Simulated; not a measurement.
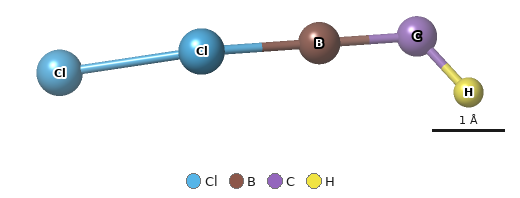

Figure 1. The structure as given in the input (ball-and-stick view, seen on its broad side). Bond lengths as drawn: B–C 1.39 Å, B–Cl 1.67 Å, Cl–Cl 2.04 Å and C–H 1.08 Å.

## Run report: CHBCl₂, geometry relaxation

- system: CHBCl₂
- method: RKS PBE-D4/def2-SVP

Figures and captions count atoms from 1; the log counts them from 0 in places.

What the program printed:
```
Functional definition: PBE
  name "PBE"
  cite "Perdew, Burke & Ernzerhof, Phys. Rev. Lett. 77, 3865 (1996) doi:10.1103/PhysRevLett.77.3865"
  parent pbe
  parameter kappa = 0.804
  parameter beta = 0.06672455060314922
  exchange = pbe_x(kappa = kappa, mu = beta*pi^2/3)
  correlation = pbe_c(beta = beta)
760 factors; their error is unknown
mean field evaluation 1: about -26723.9949 eV, gradient 8.1e1 eV
mean field evaluation 2: about -26570.4619 eV, gradient 1.9e2 eV
mean field evaluation 4: about -26738.5355 eV, gradient 4.3e1 eV
mean field evaluation 8: about -26746.5754 eV, gradient 7.5e0 eV
mean field evaluation 16: about -26746.7757 eV, gradient 1.7e-2 eV
mean field -26746.77571426 eV, -982.9258778832 hartree, gradient 2.5e-5 eV, S^2 0.000000; 1 other end points of the search recorded, 0 dependent functions left out
the calculation of the forces begins
reference -26746.77574265 eV, -982.9258789268 hartree; 23, 23 occupied and 46, 46 virtual orbitals, 760 factors
relax step   1: F+E_penalty+E_count = -26746.88878701 eV  Δ(F+E_penalty+E_count) = +0.000e0 eV  max|allowed force component| = 5.282e0 eV/Å  Δτ_max = 0.0000 Å  (51 SCF iters, accepted)
these checks for a lower state are left out or cut short: starts, cluster_reference, orbital_swaps, neighbouring_geometries, increment
760 factors; their error is unknown
mean field evaluation 32: about -26748.0371 eV, gradient 7.0e-2 eV
mean field -26747.99783301 eV, -982.9707899189 hartree, gradient 1.7e-5 eV, S^2 0.000000; 0 other end points of the search recorded, 0 dependent functions left out
[... from here on the field's lines of each further geometry are left out, up to the last ...]
relax step   2: F+E_penalty+E_count = -26748.10778814 eV  Δ(F+E_penalty+E_count) = -1.219e0 eV  max|allowed force component| = 2.205e0 eV/Å  Δτ_max = 0.1940 Å  (37 SCF iters, accepted)
relax step   3: F+E_penalty+E_count = -26748.45800764 eV  Δ(F+E_penalty+E_count) = -3.502e-1 eV  max|allowed force component| = 9.512e-1 eV/Å  Δτ_max = 0.1949 Å  (37 SCF iters, accepted)
relax step   4: F+E_penalty+E_count = -26748.66398809 eV  Δ(F+E_penalty+E_count) = -2.060e-1 eV  max|allowed force component| = 6.150e-1 eV/Å  Δτ_max = 0.2000 Å  (40 SCF iters, accepted)
relax step   5: F+E_penalty+E_count = -26748.58709563 eV  Δ(F+E_penalty+E_count) = +7.689e-2 eV  max|allowed force component| = 1.457e0 eV/Å  Δτ_max = 0.1972 Å  (44 SCF iters, rejected (line search))
relax step   6: F+E_penalty+E_count = -26748.70333353 eV  Δ(F+E_penalty+E_count) = -3.935e-2 eV  max|allowed force component| = 7.566e-1 eV/Å  Δτ_max = 0.0986 Å  (40 SCF iters, accepted)
relax step   7: F+E_penalty+E_count = -26748.76219795 eV  Δ(F+E_penalty+E_count) = -5.886e-2 eV  max|allowed force component| = 2.485e-1 eV/Å  Δτ_max = 0.0995 Å  (32 SCF iters, accepted)
relax step   8: F+E_penalty+E_count = -26748.78529132 eV  Δ(F+E_penalty+E_count) = -2.309e-2 eV  max|allowed force component| = 3.154e-1 eV/Å  Δτ_max = 0.1044 Å  (33 SCF iters, accepted)
relax step   9: F+E_penalty+E_count = -26748.78704523 eV  Δ(F+E_penalty+E_count) = -1.754e-3 eV  max|allowed force component| = 7.561e-2 eV/Å  Δτ_max = 0.0353 Å  (32 SCF iters, accepted)
relax step  10: F+E_penalty+E_count = -26748.77664450 eV  Δ(F+E_penalty+E_count) = +1.040e-2 eV  max|allowed force component| = 2.656e-1 eV/Å  Δτ_max = 0.0703 Å  (36 SCF iters, rejected (line search))
relax step  11: F+E_penalty+E_count = -26748.78820841 eV  Δ(F+E_penalty+E_count) = -1.163e-3 eV  max|allowed force component| = 8.281e-2 eV/Å  Δτ_max = 0.0341 Å  (32 SCF iters, accepted)
relax step  12: F+E_penalty+E_count = -26748.78890203 eV  Δ(F+E_penalty+E_count) = -6.936e-4 eV  max|allowed force component| = 3.838e-2 eV/Å  Δτ_max = 0.0192 Å  (31 SCF iters, accepted)
the calculation of the forces begins
reference -26748.67685066 eV, -982.9957433575 hartree; 23, 23 occupied and 46, 46 virtual orbitals, 760 factors
relax step  13: F+E_penalty+E_count = -26748.78899198 eV  Δ(F+E_penalty+E_count) = -8.995e-5 eV  max|allowed force component| = 1.391e-2 eV/Å  Δτ_max = 0.0078 Å  (32 SCF iters, accepted)
760 factors; their error is unknown
mean field evaluation 128: about -26745.0003 eV, gradient 3.0e1 eV
mean field evaluation 160: about -26746.5931 eV, gradient 1.3e0 eV
```

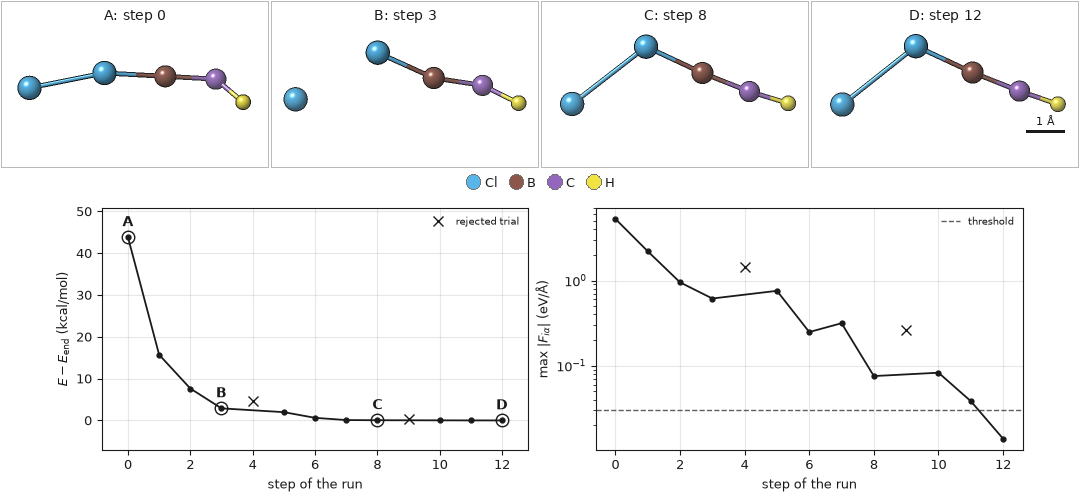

Figure 2. Frames of the relaxation (ball-and-stick view, seen at a tilt) above the curves, on which the letters mark them (the first geometry is step 0 here and step 1 in the log).

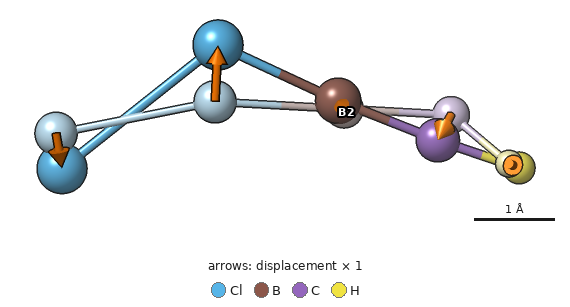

Figure 3. Start (faint) and end (solid) with the displacements as orange arrows, at true length (ball-and-stick view, seen at a tilt). The two geometries are laid on each other by the best rigid fit. The largest move after the best rigid fit is that of Cl1, 0.72 Å. By element the largest moves are Cl 0.72 Å, C 0.47 Å, H 0.38 Å, B 0.21 Å. Among the contacts that change: Cl1–Cl4 2.040 → 2.516 Å, B2–C3 1.387 → 1.360 Å, Cl1–B2 1.672 → 1.684 Å, C3–H5 1.082 → 1.088 Å. Among the angles that change: B2–C3–H5 124.5° → 177.2°, B2–Cl1–Cl4 157.3° → 115.0°, Cl1–B2–C3 179.9° → 176.6°. Over 12 geometry steps the energy falls by 43.8 kcal/mol. The largest force component goes from 5.3 to 0.014 eV/Å. The line search rejected the trial steps at points 4, 9 (counted from 0) and went back. (Atoms are counted from 1 in the order of the input.)

```
mean field -26748.67682101 eV, -982.9957422676 hartree, gradient 2.3e-5 eV, S^2 0.000000; 5 other end points of the search recorded, 0 dependent functions left out
the calculation of the forces begins
reference -26748.67685066 eV, -982.9957433575 hartree; 23, 23 occupied and 46, 46 virtual orbitals, 760 factors
Total energy: -26748.78902164 eV, -982.9998655649 hartree
Atom 0 at    -1.074801    -1.135117     2.067849 Å, force     0.003378    -0.005458    -0.001709 eV/Å
Atom 1 at    -0.136566    -0.409781     0.872639 Å, force    -0.010031    -0.001239     0.011231 eV/Å
Atom 2 at     0.585212     0.246196    -0.075758 Å, force     0.008545     0.011033    -0.013908 eV/Å
Atom 3 at    -0.666328    -3.596592     2.393771 Å, force    -0.000379     0.002806    -0.000431 eV/Å
Atom 4 at     1.135568     0.814534    -0.822064 Å, force    -0.001513    -0.007143     0.004817 eV/Å
Dipole moment:     0.007516     0.520907    -0.166996 e Å
```

Trajectory as extended XYZ (Å, eV, eV/Å), 13 frames, from step=1 to step=13:
```
5
Properties=species:S:1:pos:R:3:forces:R:3 step=1 energy=-26746.88879
Cl   -0.5958   -1.5567    1.8253   -0.3878   5.2816   0.1639
B    -0.1238   -0.4897    0.6282    0.6377  -0.7621  -1.3487
C     0.2699    0.3964   -0.3640   -0.1802  -0.0233   0.1784
Cl   -0.9164   -3.3645    2.7146   -0.5305  -5.1422   1.4988
H     1.2092    0.9338   -0.3677    0.4608   0.6460  -0.4923
5
Properties=species:S:1:pos:R:3:forces:R:3 step=2 energy=-26748.10779
Cl   -0.6537   -1.4018    1.9267   -0.3727   2.2050  -0.1289
B    -0.1032   -0.4831    0.6142    0.1972  -0.9659   0.1232
C     0.3074    0.3676   -0.4064    0.1226   0.1493   0.3747
Cl   -0.9232   -3.5446    2.7159    0.0131  -1.6123   0.1711
H     1.2159    0.9811   -0.4139    0.0398   0.2239  -0.5400
5
Properties=species:S:1:pos:R:3:forces:R:3 step=3 energy=-26748.45801
Cl   -0.7641   -1.2661    2.0125   -0.0232   0.9512  -0.6116
B    -0.0887   -0.4906    0.6489   -0.0871  -0.5445   0.5603
C     0.3385    0.3291   -0.3964    0.2741   0.0305   0.5801
Cl   -0.8705   -3.6322    2.6513    0.0855  -0.3873  -0.0810
H     1.2279    0.9790   -0.4798   -0.2493  -0.0500  -0.4479
5
Properties=species:S:1:pos:R:3:forces:R:3 step=4 energy=-26748.66399
Cl   -0.9427   -1.1761    2.0129   -0.0423  -0.0426   0.1713
B    -0.0311   -0.4679    0.7958   -0.2727   0.0134   0.0490
C     0.3889    0.3020   -0.2698    0.6150  -0.0734   0.0160
Cl   -0.7826   -3.6607    2.5525    0.0210   0.0728  -0.1196
H     1.2105    0.9219   -0.6549   -0.3210   0.0298  -0.1166
5
Properties=species:S:1:pos:R:3:forces:R:3 step=5 energy=-26748.58710 accepted=F
Cl   -1.0223   -1.1345    2.0442    0.2731   0.0086  -0.2562
B     0.0335   -0.4367    0.9152   -0.1808  -0.0948  -0.5175
C     0.4902    0.1330   -0.2784    0.6022   1.4177   0.3284
Cl   -0.7709   -3.6377    2.4677    0.0417   0.1255   0.0259
H     1.1126    0.9951   -0.7123   -0.7362  -1.4569   0.4194
5
Properties=species:S:1:pos:R:3:forces:R:3 step=6 energy=-26748.70333
Cl   -1.0149   -1.1547    2.0319    0.1100  -0.0660   0.0190
B    -0.0095   -0.4674    0.8685   -0.1700   0.2505  -0.3664
C     0.4525    0.2398   -0.2272    0.7566   0.3627   0.0552
Cl   -0.7548   -3.6380    2.4931    0.0082   0.0763  -0.0457
H     1.1698    0.9396   -0.7299   -0.7048  -0.6235   0.3379
5
Properties=species:S:1:pos:R:3:forces:R:3 step=7 energy=-26748.76220
Cl   -1.0499   -1.1366    2.0567   -0.0181  -0.0619   0.0842
B    -0.0683   -0.4397    0.8859   -0.0390   0.1270  -0.2484
C     0.5045    0.2198   -0.1676    0.2485   0.1538   0.1104
Cl   -0.6991   -3.5974    2.4214    0.0025  -0.0178   0.0035
H     1.1559    0.8730   -0.7600   -0.1938  -0.2010   0.0503
5
Properties=species:S:1:pos:R:3:forces:R:3 step=8 energy=-26748.78529
Cl   -1.0638   -1.1462    2.0593    0.0258   0.0450  -0.0183
B    -0.1216   -0.4018    0.8751   -0.2808  -0.2307   0.3105
C     0.5630    0.2570   -0.0896    0.3126   0.1667  -0.3154
Cl   -0.6796   -3.6094    2.4097    0.0125   0.0191  -0.0198
H     1.1451    0.8197   -0.8181   -0.0701  -0.0002   0.0430
5
Properties=species:S:1:pos:R:3:forces:R:3 step=9 energy=-26748.78705
Cl   -1.0648   -1.1332    2.0713   -0.0182  -0.0149  -0.0052
B    -0.1378   -0.4241    0.8586    0.0444  -0.0074   0.0060
C     0.5888    0.2333   -0.0853   -0.0634   0.0756   0.0487
Cl   -0.6741   -3.5926    2.4007   -0.0013  -0.0126   0.0032
H     1.1310    0.8359   -0.8089    0.0385  -0.0407  -0.0527
5
Properties=species:S:1:pos:R:3:forces:R:3 step=10 energy=-26748.77665 accepted=F
Cl   -1.1033   -1.1091    2.0858    0.1333  -0.0627  -0.1192
B    -0.1389   -0.4300    0.8794   -0.1518   0.2282   0.0865
C     0.5658    0.2536   -0.0622    0.1099  -0.2656  -0.0259
Cl   -0.6304   -3.5675    2.3517   -0.0353  -0.0144   0.0403
H     1.1499    0.7723   -0.8182   -0.0561   0.1145   0.0184
5
Properties=species:S:1:pos:R:3:forces:R:3 step=11 energy=-26748.78821
Cl   -1.0745   -1.1370    2.0692    0.0110   0.0251  -0.0347
B    -0.1470   -0.4082    0.8657   -0.0119  -0.0270   0.0732
C     0.5984    0.2513   -0.0615    0.0117   0.0268  -0.0828
Cl   -0.6648   -3.5960    2.3929    0.0026  -0.0056  -0.0011
H     1.1311    0.8091   -0.8299   -0.0134  -0.0193   0.0454
5
Properties=species:S:1:pos:R:3:forces:R:3 step=12 energy=-26748.78890
Cl   -1.0721   -1.1385    2.0661    0.0054   0.0076  -0.0086
B    -0.1350   -0.4114    0.8706    0.0166   0.0297  -0.0230
C     0.5860    0.2503   -0.0761   -0.0221  -0.0384   0.0296
Cl   -0.6708   -3.5995    2.3994    0.0033  -0.0003  -0.0033
H     1.1351    0.8183   -0.8235   -0.0032   0.0014   0.0052
5
Properties=species:S:1:pos:R:3:forces:R:3 step=13 energy=-26748.78899
Cl   -1.0748   -1.1351    2.0678    0.0034  -0.0055  -0.0017
B    -0.1366   -0.4098    0.8726   -0.0100  -0.0012   0.0112
C     0.5852    0.2462   -0.0758    0.0085   0.0110  -0.0139
Cl   -0.6663   -3.5966    2.3938   -0.0004   0.0028  -0.0004
H     1.1356    0.8145   -0.8221   -0.0015  -0.0071   0.0048
```

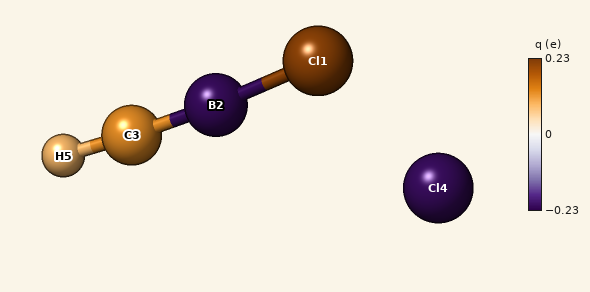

Figure 4. Mulliken charges, as the colour of each atom (ball-and-stick view, seen at an oblique angle; atoms are numbered from 1 in the order of the input). By element: Cl −0.21 to +0.21, B −0.22, C +0.13 and H +0.09 e.

This output came from the following input.

Input file:
```yaml
crystal:
  periodic: [false, false, false]
  atoms:
    - {symbol: Cl, position_ang: [-0.595752, -1.556745, 1.825330]}
    - {symbol: B, position_ang: [-0.123848, -0.489718, 0.628234]}
    - {symbol: C, position_ang: [0.269918, 0.396438, -0.364044]}
    - {symbol: Cl, position_ang: [-0.916433, -3.364496, 2.714601]}
    - {symbol: H, position_ang: [1.209200, 0.933761, -0.367684]}
basis:
  gaussian: {orbitals: def2-SVP}
hamiltonian: {xc: pbe, dispersion: d4}
relax: {f_tol: 0.03, max_steps: 250}
```

Run as:
```bash
dft run in.yaml --threads 2 --pin off --events-out ev --progress --plain --max-ram 4352MiB
```

Key numbers:

```tsv
quantity	value
outcome	converged
total energy	−26748.7890 eV
mean-field energy	−26748.6769 eV
dispersion energy	−0.1122 eV
SCF solution under orbital rotations	stable
largest force (length of the vector) at the end	0.020 eV/Å
dipole moment	2.63 D
hardware	2 threads of INTEL XEON PLATINUM @ 2.30GHz, 23 GiB of memory available, shared host
wall time	7.5 s (CPU time 13 s)
peak memory	0.16 GiB
```

Hardware used: 2 threads of Intel Xeon Platinum 8581C. The machine was shared, and the program was a development build.
